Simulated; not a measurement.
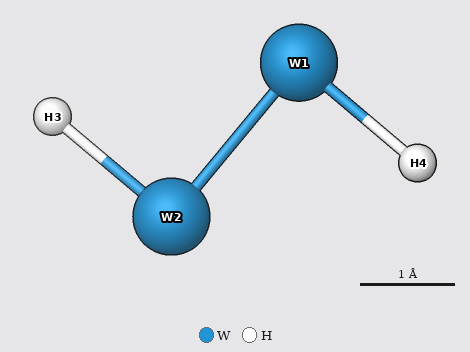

The starting structure (ball-and-stick view, seen at a tilt; atoms are numbered from 1 in the order of the input). Sticks mark near contacts.

**Molecular dynamics of W₂H₂ (charge +1)**

System: W₂H₂, charge +1, multiplicity 2.
Method: UKS r2SCAN-rvv10/def2-SVP.

The geometry comes from this level: PBE-D4/def2-TZVP. Figures and captions count atoms from 1; the log counts them from 0 in places.

**The input**
```yaml
crystal:
  periodic: [false, false, false]
  atoms:
    - {symbol: W, position_ang: [1.026099, -0.309053, 0.026770]}
    - {symbol: W, position_ang: [-1.023256, 0.309722, -0.028139]}
    - {symbol: H, position_ang: [-0.767300, 1.289190, 1.334339]}
    - {symbol: H, position_ang: [0.764447, -1.289858, -1.332981]}
basis:
  gaussian: {orbitals: def2-SVP}
total_charge: 1
magnetization: {spin_polarized: true, initial_magnetization: 1}
hamiltonian: {xc: {name: r2SCAN}, dispersion: rvv10}
md: {timestep: 0.5 fs, n_steps: 15, ensemble: nvt_nose_hoover, temperature: 1000, initial_velocities: maxwell_boltzmann, seed: 864}
scf: {omitted_lower_state_checks: [starts]}
```

Run on 4 threads of Intel Xeon, 31 GiB of memory available, shared host.

Launched with:
```bash
dft run in.yaml --threads 4 --pin off --events-out ev --progress --plain --max-ram 3916MiB
```

**The program's output**
```
Functional definition: r2SCAN+rVV10
  name "r2SCAN+rVV10"
  cite "Furness, Kaplan, Ning, Perdew & Sun, J. Phys. Chem. Lett. 11, 8208 (2020) doi:10.1021/acs.jpclett.0c02405"
  cite "Furness, Kaplan, Ning, Perdew & Sun, J. Phys. Chem. Lett. 11, 9248 (2020) doi:10.1021/acs.jpclett.0c03077"
  cite "Vydrov & Van Voorhis, J. Chem. Phys. 133, 244103 (2010) doi:10.1063/1.3521275"
  cite "Sabatini, Gorni & de Gironcoli, Phys. Rev. B 87, 041108(R) (2013) doi:10.1103/PhysRevB.87.041108"
  cite "Ning et al., Phys. Rev. B 106, 075422 (2022) doi:10.1103/PhysRevB.106.075422"
  parent "r2scan"
  parameter k0 = 0.174
  parameter k1 = 0.065
  parameter a1 = 4.9479
  exchange = r2scan_x(k0 = k0, k1 = k1, a1 = a1)
  correlation = r2scan_c + rvv10(11.95, 0.0093)
these checks for a lower state are left out or cut short: starts
730 factors; their error is unknown
mean field evaluation 1: about -3664.0678 eV, gradient 4.1e1 eV
mean field evaluation 2: about -3638.8205 eV, gradient 7.7e1 eV
mean field evaluation 4: about -3671.9543 eV, gradient 5.2e0 eV
mean field evaluation 8: about -3672.1169 eV, gradient 1.1e-1 eV
mean field evaluation 16: about -3672.4669 eV, gradient 1.6e-1 eV
mean field evaluation 32: about -3672.6876 eV, gradient 8.6e-6 eV
mean field -3672.68758109 eV, -134.9687791680 hartree, gradient 1.3e-6 eV, S^2 1.375002; 0 other end points of the search recorded, 0 dependent functions left out
the calculation of the forces begins
reference -3672.68760233 eV, -134.9687799487 hartree; 15, 14 occupied and 59, 60 virtual orbitals, 730 factors
md step     0: t =     0.00 fs  T =  1000.0 K  F+E_penalty+E_count = -3672.68758109 eV  E_kin = 0.258520 eV  conserved = -3672.42906109 eV  (160 SCF iters)
these checks for a lower state are left out or cut short: starts, cluster_reference, orbital_swaps, neighbouring_geometries, increment
730 factors; their error is unknown
mean field -3672.68023193 eV, -134.9685090913 hartree, gradient 3.2e-6 eV, S^2 1.377233; 0 other end points of the search recorded, 0 dependent functions left out
[... from here on the field's lines of each further geometry are left out, up to the last ...]
md step     1: t =     0.50 fs  T =   972.1 K  F+E_penalty+E_count = -3672.68023193 eV  E_kin = 0.251317 eV  conserved = -3672.42891475 eV  (73 SCF iters)
md step     2: t =     1.00 fs  T =   906.2 K  F+E_penalty+E_count = -3672.66298724 eV  E_kin = 0.234275 eV  conserved = -3672.42871283 eV  (72 SCF iters)
md step     3: t =     1.50 fs  T =   813.4 K  F+E_penalty+E_count = -3672.63875977 eV  E_kin = 0.210268 eV  conserved = -3672.42849409 eV  (117 SCF iters)
md step     4: t =     2.00 fs  T =   706.1 K  F+E_penalty+E_count = -3672.61081627 eV  E_kin = 0.182535 eV  conserved = -3672.42828619 eV  (119 SCF iters)
md step     5: t =     2.50 fs  T =   596.6 K  F+E_penalty+E_count = -3672.58233467 eV  E_kin = 0.154239 eV  conserved = -3672.42810560 eV  (115 SCF iters)
md step     6: t =     3.00 fs  T =   495.8 K  F+E_penalty+E_count = -3672.55612261 eV  E_kin = 0.128179 eV  conserved = -3672.42796082 eV  (116 SCF iters)
md step     7: t =     3.50 fs  T =   412.5 K  F+E_penalty+E_count = -3672.53446166 eV  E_kin = 0.106633 eV  conserved = -3672.42785496 eV  (119 SCF iters)
md step     8: t =     4.00 fs  T =   353.1 K  F+E_penalty+E_count = -3672.51903765 eV  E_kin = 0.091286 eV  conserved = -3672.42778833 eV  (116 SCF iters)
md step     9: t =     4.50 fs  T =   321.9 K  F+E_penalty+E_count = -3672.51092003 eV  E_kin = 0.083208 eV  conserved = -3672.42776018 eV  (117 SCF iters)
md step    10: t =     5.00 fs  T =   320.5 K  F+E_penalty+E_count = -3672.51056347 eV  E_kin = 0.082856 eV  conserved = -3672.42776977 eV  (118 SCF iters)
md step    11: t =     5.50 fs  T =   348.4 K  F+E_penalty+E_count = -3672.51781504 eV  E_kin = 0.090079 eV  conserved = -3672.42781682 eV  (121 SCF iters)
md step    12: t =     6.00 fs  T =   402.8 K  F+E_penalty+E_count = -3672.53191978 eV  E_kin = 0.104122 eV  conserved = -3672.42790148 eV  (121 SCF iters)
md step    13: t =     6.50 fs  T =   478.2 K  F+E_penalty+E_count = -3672.55152577 eV  E_kin = 0.123636 eV  conserved = -3672.42802366 eV  (115 SCF iters)
md step    14: t =     7.00 fs  T =   567.4 K  F+E_penalty+E_count = -3672.57469789 eV  E_kin = 0.146690 eV  conserved = -3672.42818189 eV  (123 SCF iters)
the calculation of the forces begins
reference -3672.59898040 eV, -134.9655231525 hartree; 15, 14 occupied and 59, 60 virtual orbitals, 730 factors
these checks for a lower state are left out or cut short: starts
730 factors; their error is unknown
mean field -3672.59895887 eV, -134.9655223614 hartree, gradient 8.4e-6 eV, S^2 1.388169; 0 other end points of the search recorded, 0 dependent functions left out
the calculation of the forces begins
reference -3672.59898040 eV, -134.9655231525 hartree; 15, 14 occupied and 59, 60 virtual orbitals, 730 factors
md step    15: t =     7.50 fs  T =   660.7 K  F+E_penalty+E_count = -3672.59895887 eV  E_kin = 0.170811 eV  conserved = -3672.42837134 eV  (36 SCF iters)
```

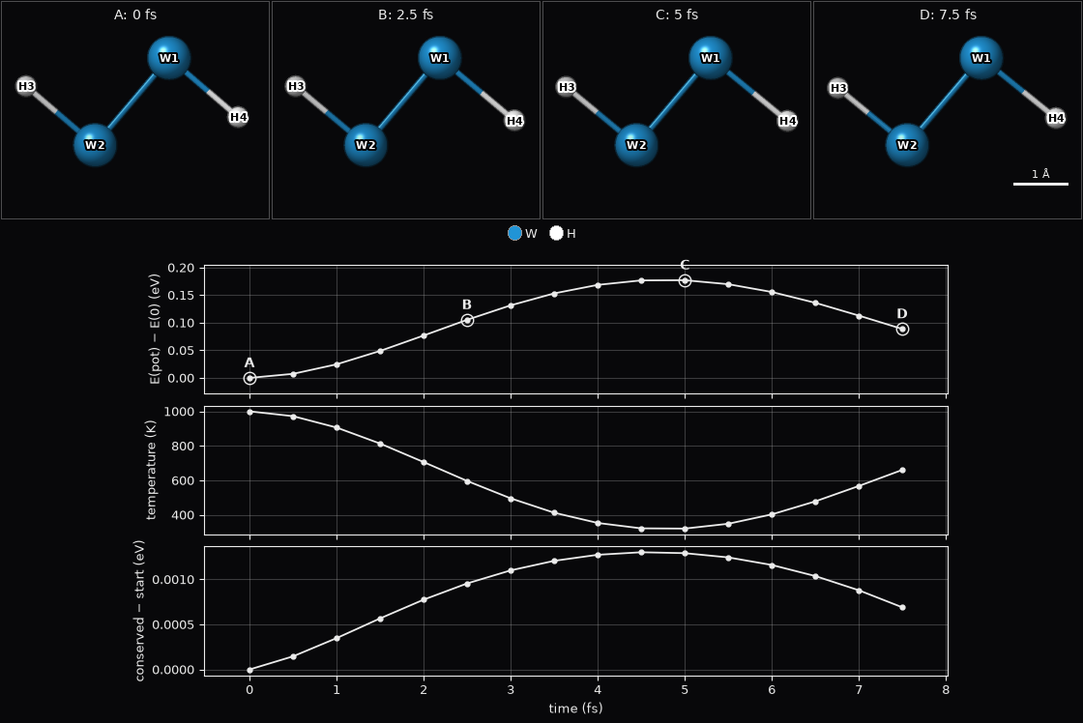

Frames of the molecular dynamics (ball-and-stick, seen on its broad side) above the curves, on which the letters mark them. The trajectory kept here has 16 frames over 7.5 fs. The temperature starts at 1000 K, ranges from 321 to 1000 K and averages 432 K over the second half. The potential energy ends 0.089 eV above its first value. The conserved quantity stays within 0.0013 eV. After an unweighted best fit of the last frame on the first, the root-mean-square displacement is 0.11 Å.

```
Total energy: -3672.59898040 eV, -134.9655231525 hartree
Atom 0 at     1.025416    -0.309737     0.027454 Å, force     0.801708    -0.667464    -0.930063 eV/Å
Atom 1 at    -1.023009     0.308923    -0.027092 Å, force    -0.906016     0.362384    -0.116779 eV/Å
Atom 2 at    -0.761589     1.463479     1.202554 Å, force     0.085131    -0.233078    -0.047835 eV/Å
Atom 3 at     0.838282    -1.193707    -1.516843 Å, force     0.019177     0.538157     1.094676 eV/Å
Dipole moment:     0.018102    -0.051310     0.043261 e Å
Checks for a lower state left out: starts
```

**Trajectory as extended XYZ (Å, eV, eV/Å), 16 frames, from step=0 to step=15**
```
4
Properties=species:S:1:pos:R:3:forces:R:3 step=0 time_fs=0.0 energy=-3672.68758 temperature=1000.0
W     1.0261   -0.3091    0.0268    0.7546  -0.2523  -0.0096
W    -1.0233    0.3097   -0.0281   -0.7726   0.2772   0.0369
H    -0.7673    1.2892    1.3343    0.0014  -0.0453  -0.0589
H     0.7644   -1.2899   -1.3330    0.0166   0.0205   0.0316
4
Properties=species:S:1:pos:R:3:forces:R:3 step=1 time_fs=0.5 energy=-3672.68023 temperature=972.1
W     1.0260   -0.3090    0.0269    0.6999  -0.4682  -0.3245
W    -1.0232    0.3096   -0.0281   -0.7657   0.3208   0.0835
H    -0.7669    1.3048    1.3293   -0.0041  -0.0954  -0.1129
H     0.7670   -1.2947   -1.3634    0.0699   0.2428   0.3539
4
Properties=species:S:1:pos:R:3:forces:R:3 step=2 time_fs=1.0 energy=-3672.66299 temperature=906.2
W     1.0259   -0.3090    0.0270    0.6561  -0.6484  -0.5991
W    -1.0231    0.3095   -0.0280   -0.7594   0.3623   0.1251
H    -0.7664    1.3202    1.3240   -0.0087  -0.1438  -0.1622
H     0.7696   -1.2991   -1.3929    0.1121   0.4298   0.6362
4
Properties=species:S:1:pos:R:3:forces:R:3 step=3 time_fs=1.5 energy=-3672.63876 temperature=813.4
W     1.0258   -0.3090    0.0272    0.6231  -0.7932  -0.8308
W    -1.0230    0.3095   -0.0280   -0.7546   0.4006   0.1601
H    -0.7660    1.3353    1.3183   -0.0120  -0.1892  -0.2053
H     0.7726   -1.3023   -1.4210    0.1436   0.5818   0.8761
4
Properties=species:S:1:pos:R:3:forces:R:3 step=4 time_fs=2.0 energy=-3672.61082 temperature=706.1
W     1.0257   -0.3090    0.0273    0.6001  -0.9051  -1.0206
W    -1.0230    0.3094   -0.0279   -0.7517   0.4345   0.1872
H    -0.7657    1.3499    1.3121   -0.0139  -0.2304  -0.2410
H     0.7759   -1.3042   -1.4469    0.1655   0.7010   1.0744
4
Properties=species:S:1:pos:R:3:forces:R:3 step=5 time_fs=2.5 energy=-3672.58234 temperature=596.6
W     1.0257   -0.3090    0.0274    0.5864  -0.9873  -1.1711
W    -1.0229    0.3093   -0.0278   -0.7512   0.4630   0.2057
H    -0.7653    1.3639    1.3054   -0.0141  -0.2662  -0.2683
H     0.7796   -1.3044   -1.4703    0.1789   0.7905   1.2336
4
Properties=species:S:1:pos:R:3:forces:R:3 step=6 time_fs=3.0 energy=-3672.55612 temperature=495.8
W     1.0256   -0.3090    0.0275    0.5807  -1.0432  -1.2854
W    -1.0229    0.3092   -0.0278   -0.7533   0.4853   0.2149
H    -0.7650    1.3774    1.2980   -0.0125  -0.2960  -0.2867
H     0.7837   -1.3028   -1.4907    0.1851   0.8539   1.3571
4
Properties=species:S:1:pos:R:3:forces:R:3 step=7 time_fs=3.5 energy=-3672.53446 temperature=412.5
W     1.0256   -0.3090    0.0275    0.5823  -1.0762  -1.3667
W    -1.0229    0.3092   -0.0277   -0.7583   0.5009   0.2145
H    -0.7647    1.3901    1.2899   -0.0090  -0.3189  -0.2956
H     0.7883   -1.2990   -1.5078    0.1850   0.8942   1.4479
4
Properties=species:S:1:pos:R:3:forces:R:3 step=8 time_fs=4.0 energy=-3672.51904 temperature=353.1
W     1.0255   -0.3091    0.0276    0.5904  -1.0887  -1.4177
W    -1.0228    0.3091   -0.0276   -0.7664   0.5094   0.2041
H    -0.7645    1.4020    1.2811   -0.0036  -0.3346  -0.2950
H     0.7933   -1.2932   -1.5215    0.1796   0.9139   1.5086
4
Properties=species:S:1:pos:R:3:forces:R:3 step=9 time_fs=4.5 energy=-3672.51092 temperature=321.9
W     1.0255   -0.3091    0.0276    0.6045  -1.0825  -1.4400
W    -1.0228    0.3091   -0.0276   -0.7776   0.5103   0.1840
H    -0.7642    1.4132    1.2716    0.0038  -0.3426  -0.2848
H     0.7987   -1.2851   -1.5316    0.1694   0.9148   1.5408
4
Properties=species:S:1:pos:R:3:forces:R:3 step=10 time_fs=5.0 energy=-3672.51056 temperature=320.5
W     1.0254   -0.3092    0.0276    0.6240  -1.0588  -1.4342
W    -1.0228    0.3090   -0.0275   -0.7919   0.5036   0.1543
H    -0.7640    1.4235    1.2614    0.0131  -0.3427  -0.2653
H     0.8045   -1.2749   -1.5380    0.1549   0.8980   1.5452
4
Properties=species:S:1:pos:R:3:forces:R:3 step=11 time_fs=5.5 energy=-3672.51782 temperature=348.4
W     1.0254   -0.3093    0.0276    0.6490  -1.0179  -1.4000
W    -1.0228    0.3090   -0.0274   -0.8094   0.4892   0.1154
H    -0.7637    1.4330    1.2506    0.0242  -0.3351  -0.2368
H     0.8108   -1.2625   -1.5407    0.1361   0.8638   1.5214
4
Properties=species:S:1:pos:R:3:forces:R:3 step=12 time_fs=6.0 energy=-3672.53192 temperature=402.8
W     1.0254   -0.3094    0.0276    0.6792  -0.9595  -1.3356
W    -1.0229    0.3090   -0.0273   -0.8297   0.4674   0.0680
H    -0.7633    1.4417    1.2392    0.0372  -0.3198  -0.1999
H     0.8173   -1.2480   -1.5398    0.1133   0.8118   1.4676
4
Properties=species:S:1:pos:R:3:forces:R:3 step=13 time_fs=6.5 energy=-3672.55153 temperature=478.2
W     1.0254   -0.3095    0.0276    0.7147  -0.8825  -1.2384
W    -1.0229    0.3090   -0.0273   -0.8528   0.4385   0.0127
H    -0.7629    1.4497    1.2273    0.0518  -0.2972  -0.1554
H     0.8241   -1.2316   -1.5354    0.0864   0.7412   1.3811
4
Properties=species:S:1:pos:R:3:forces:R:3 step=14 time_fs=7.0 energy=-3672.57470 temperature=567.4
W     1.0254   -0.3096    0.0275    0.7555  -0.7857  -1.1046
W    -1.0230    0.3089   -0.0272   -0.8784   0.4033  -0.0493
H    -0.7623    1.4569    1.2150    0.0679  -0.2681  -0.1043
H     0.8311   -1.2134   -1.5276    0.0550   0.6505   1.2583
4
Properties=species:S:1:pos:R:3:forces:R:3 step=15 time_fs=7.5 energy=-3672.59896 temperature=660.7
W     1.0254   -0.3097    0.0275    0.8017  -0.6675  -0.9301
W    -1.0230    0.3089   -0.0271   -0.9060   0.3624  -0.1168
H    -0.7616    1.4635    1.2026    0.0851  -0.2331  -0.0478
H     0.8383   -1.1937   -1.5168    0.0192   0.5382   1.0947
```

**Summary**

```json
{"quantity": "outcome", "value": "finished"}
{"quantity": "mean temperature over the second half", "value": "432 K"}
{"quantity": "trajectory", "value": "15 steps, 7.5 fs"}
{"quantity": "ensemble", "value": "nvt_nose_hoover"}
{"quantity": "temperature in the input", "value": "1000 K"}
{"quantity": "time step", "value": "0.5 fs"}
{"quantity": "potential energy (last step)", "value": "−3672.5990 eV"}
{"quantity": "⟨S²⟩ (last step)", "value": "1.388"}
{"quantity": "SCF solution under orbital rotations (last step)", "value": "stable"}
{"quantity": "largest force (length of the vector) (last step)", "value": "1.398 eV/Å"}
{"quantity": "wall time", "value": "1.8 min (CPU time 7 min)"}
{"quantity": "peak memory", "value": "0.29 GiB"}
```

**Notes**

⟨S²⟩ is 1.39 against 0.75 for a pure state: the solution is spin-contaminated. So short a trajectory is not equilibrated. The temperature stays far from the 1000 K of the thermostat over the second half: the run isn't equilibrated.
